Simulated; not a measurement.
# TiS (model structure): what the settings do to the optical spectrum, part 2 of 2

How far do the settings move the optical read-outs of TiS (model structure)? The structure is a model built here, which may or may not match a known phase.

DFT, PBE, plane-wave PAW, default files, scalar-relativistic, independent-particle optical response without local fields.

So far. Step 4 (Line width, 0.3 eV): The strongest peak goes from 5.52 to 5.58 eV, at about the same cost. Step 6 (Cutoff, 300 eV): The strongest peak hardly moves (5.519 to 5.512 eV), in 64 % of the base run's time.

**7. Sum at the mesh points, 19×19×1**

Without k·p interpolation the sum runs over the mesh points alone, as most programs do it; it is cheaper and noisier.

input.yaml

```yaml
crystal:
  lattice:
    - [3.3017362662, 0.0, 0.0]
    - [0.0, 3.3016203402, 0.0]
    - [0.0, 0.0, 18.36]
  atoms:
    - { symbol: Ti, position: [0.0495492665, 0.0, 0.546047642] }
    - { symbol: Ti, position: [0.5495492665, 0.5, 0.453952358] }
    - { symbol: S, position: [0.0495507335, 0.0, 0.4086092714] }
    - { symbol: S, position: [0.5495507335, 0.5, 0.5913907286] }
kpoints:
  mp_grid: { grid: [11, 11, 1] }
scf:
  occupations: { method: fermi_dirac, width: 0.1 }
hamiltonian:
  xc: pbe
  pseudopotentials: { kind: paw }
output:
  optics:
    e_range: [0, 20]
    de: 0.05
    sigma: 0.1
    drude_damping: 0.1
    nscf_kmesh: { grid: [19, 19, 1] }
    kdotp_interpolation: "off"
    bands: { spectra_wanted_up_to: 20 }
```

Launch:

```sh
> dft run input.yaml --threads 4 --pin off --max-ram 8192MiB --backend cpu --events-out ev --progress --plain --runs-dir out
```

Numbers of over 12 decimals in the logs are rounded to 6 here.

What it wrote:

```text
[...]
Crystal: 4 atoms, lattice volume = 200.144 Å³
Basis set: ecut = 420 eV, 3949 PW (Γ)
Bands: 22, of which v1, the nominal top of the filled ones, is band 18 counted from 1 (17 counted from 0)
[...]
k-points: 36 of 121
[...]
SCF 1 converged in 10 iterations: F = -6808.762781 eV  dr2 = 6.80e-13
[...]
SCF converged after 10 iterations
Free energy (F): -6808.762781 eV
[...]
Fermi energy:    1.388084 eV
[...]
(head of the table of spectra)
# intraband_term = drude
# n_periodic_directions = 2
[...]
# eps1_interband_at_0_completed(xx yy zz) = 24.353897 24.390648 5.295741
# k_sum = mesh_points (output.optics.kdotp_interpolation: off)
# f_sum_interband_n_eff(xx yy zz) = 23.744353 23.744368 25.075355
# f_sum_interband_n_eff_momentum_only(xx yy zz) = 23.060402 23.060408 24.314420
# fermi_ev = 1.384141
# fermi_mp_grid = 19 19 1
# fermi_mp_shift = 0 0 0
# occupation_method = fermi_dirac
# smearing_width_ev = 1e-1
# intraband_participation_number = 119.583917 of 361 mesh points
# intraband_mesh_spread = 0.534921
# drude_damping_ev = 1e-1
[...]
# drude_plasma_energy_ev(xx yy zz) = 3.123663 3.123626 0.000000
# intraband_mesh_error_estimate(xx yy zz lowest highest) = +0.021181 +0.021161 none +0.021161 +0.021181
# f_sum_intraband_n_eff(xx yy zz) = 1.416302 1.416269 0.000000
# f_sum_n_eff(xx yy zz) = 25.160656 25.160637 25.075355 of n_electrons = 36.000000
```

The job ended after 43 s (4 threads of Arm Neoverse V2, shared host; peak memory 1.9 GiB; 2.8 min of CPU time).

Numbers from this step:

* spectra valid up to: 28.74 eV
* electrons in the f-sum: 25.16

The sum runs over mesh points 0.10 Å⁻¹ apart with no interpolation, so peaks are partly noise of the mesh, and the Drude plasma energy, a sum over the Fermi surface, isn't converged.

The absorbance of the free sheet has structure finer than the step of the table below, so its rows give means over 1 eV, whole bins alone (the curve runs from 0.3 to 20 eV). Peaks (eV: height): base run 1.4: 13.6, 5.5: 18.2, 7.0: 14.2, 8.4: 12.4, 10.8: 14.3, 13.8: 8.70, 15.4: 6.85; sum at the mesh points, 19×19×1 1.4: 14.2, 5.5: 18.9, 6.0: 14.9, 7.0: 14.4, 8.4: 13.4, 10.4: 14.5, 10.8: 15.5.

The runs together. The absorbance of the free sheet by photon energy; means over each step:

```csv
photon energy (eV),base run (%),"sum at the mesh points, 19×19×1 (%)"
1,5.82,5.89
2,6.61,6.56
3,5.08,5.10
4,7.65,7.52
5,12.6,12.7
6,13.4,13.4
7,10.9,10.9
8,9.38,9.41
9,9.00,8.95
10,11.7,11.8
11,12.7,12.8
12,9.91,9.73
13,7.34,7.36
14,6.94,6.86
15,5.30,5.37
16,3.45,3.43
17,3.22,3.21
18,1.67,1.68
19,1.42,1.43
```

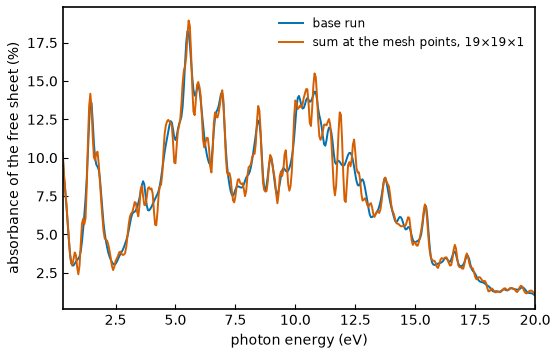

Absorbance of the free sheet, plotted against photon energy.

**8. Open boundary along the normal**

Images of the sheet along the normal can still act on each other, so their distance or their coupling is changed.

input.yaml: that of step 7 with these lines changed.

```diff
@@ -10,2 +10,3 @@
     - { symbol: S, position: [0.5495507335, 0.5, 0.5913907286] }
+  periodic: [true, true, false]
 kpoints:
@@ -23,4 +24,3 @@
     drude_damping: 0.1
-    nscf_kmesh: { grid: [19, 19, 1] }
-    kdotp_interpolation: "off"
+    nscf_kmesh: { grid: [20, 20, 1] }
     bands: { spectra_wanted_up_to: 20 }
```

What it wrote:

```text
[...]
Crystal: 4 atoms, lattice volume = 332.611 Å³
Basis set: ecut = 420 eV, 6557 PW (Γ)
Bands: 22, of which v1, the nominal top of the filled ones, is band 18 counted from 1 (17 counted from 0)
[...]
k-points: 36 of 121
[...]
SCF 1 converged in 10 iterations: F = -6808.762682 eV  dr2 = 8.03e-13
[...]
SCF converged after 10 iterations
Free energy (F): -6808.762682 eV
[...]
Fermi energy:    -3.910723 eV
[...]
(head of the table of spectra)
# intraband_term = drude
# n_periodic_directions = 2
[...]
# eps1_interband_at_0_completed(xx yy zz) = 13.426669 13.410972 3.583648
# k_sum = mesh_cells
# eps2_relative_error = 0.0024
# drude_weight_relative_error = 0.0025
# eps1_interband_at_0_relative_error = 0.0248
# f_sum_interband_n_eff(xx yy zz) = 23.881527 23.881497 25.230770
# f_sum_interband_n_eff_momentum_only(xx yy zz) = 23.147703 23.147574 24.412850
# fermi_ev = -3.914799
# fermi_mp_grid = 20 20 1
# fermi_mp_shift = 0 0 0
# occupation_method = fermi_dirac
# smearing_width_ev = 1e-1
# drude_damping_ev = 1e-1
[...]
# drude_plasma_energy_ev(xx yy zz) = 2.394530 2.394535 0.000000
# f_sum_intraband_n_eff(xx yy zz) = 1.383128 1.383134 0.000000
# f_sum_n_eff(xx yy zz) = 25.264656 25.264632 25.230770 of n_electrons = 36.000000
```

Wall time 3.6 min (4 threads); peak memory 4.1 GiB; 13 min of CPU time.

Numbers from this step:

| Item | Value |
| --- | --- |
| strongest absorbance peak | 5.514 eV |
| peak absorbance | 18.39 % |
| bands summed | 145 |
| spectra valid up to | 30.52 eV |
| program's estimate of the k-sum error in Im epsilon | 0.24 % |
| electrons in the f-sum | 25.26 |

The absorbance of the free sheet has structure finer than the step of the table below, so its rows give means over 1 eV, whole bins alone (the curve runs from 0.3 to 20 eV). Peaks (eV: height): base run 1.4: 13.6, 5.5: 18.2, 7.0: 14.2, 8.4: 12.4, 10.8: 14.3, 13.8: 8.70, 15.4: 6.85; open boundary along the normal 1.4: 13.6, 5.5: 18.4, 6.9: 14.1, 8.4: 12.3, 10.4: 14.6, 13.8: 8.20.

The runs together. Absorbance of the free sheet against photon energy; means over each step:

```csv
photon energy (eV),base run (%),open boundary along the normal (%)
1,5.82,5.82
2,6.61,6.62
3,5.08,5.08
4,7.65,7.65
5,12.6,12.6
6,13.4,13.4
7,10.9,10.9
8,9.38,9.38
9,9.00,9.22
10,11.7,11.5
11,12.7,12.7
12,9.91,9.98
13,7.34,7.41
14,6.94,6.84
15,5.30,5.26
16,3.45,3.59
17,3.22,3.09
18,1.67,1.74
19,1.42,1.38
```

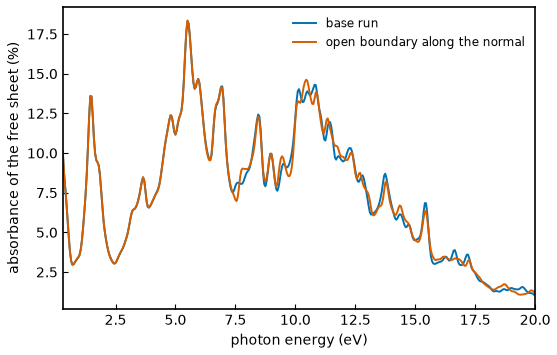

Absorbance of the free sheet against photon energy.

The strongest peak hardly moves (5.519 to 5.514 eV), at 2.6 times the base run's time.

**9. Summary of results**

| Item | Value |
| --- | --- |
| strongest absorbance peak | 5.52 eV |
| peak absorbance | 18.3 % |

In the base run the highest peak of the absorbance, the carriers’ rise at the lowest energies apart, is 18.3 % of normally incident light, at 5.52 eV (E ∥ x, up to 20 eV). The carriers' damping of 0.1 eV is typed, not computed; it shapes the response at the lowest energies. The run has no spin polarisation; magnetic order or correlation, untested here, could change the spectrum. In the base run the cell is 18.4 Å high, and the in-plane polarisability is (ε − 1) times that height over 4π; a run in another cell uses its own height. The Fermi-Dirac width of 0.1 eV acts as an electron temperature of 1200 K in the carriers' term.

[Logs are printed without paths, hosts, clocks, repeated set-up lines and the standing remarks that a program may print on its own settings, such as how far it seeks lower states.]

[Hosts, paths, dates, database ids (printed as entryN), source tags and the programs' standing remarks are cut or masked in the printed files.]
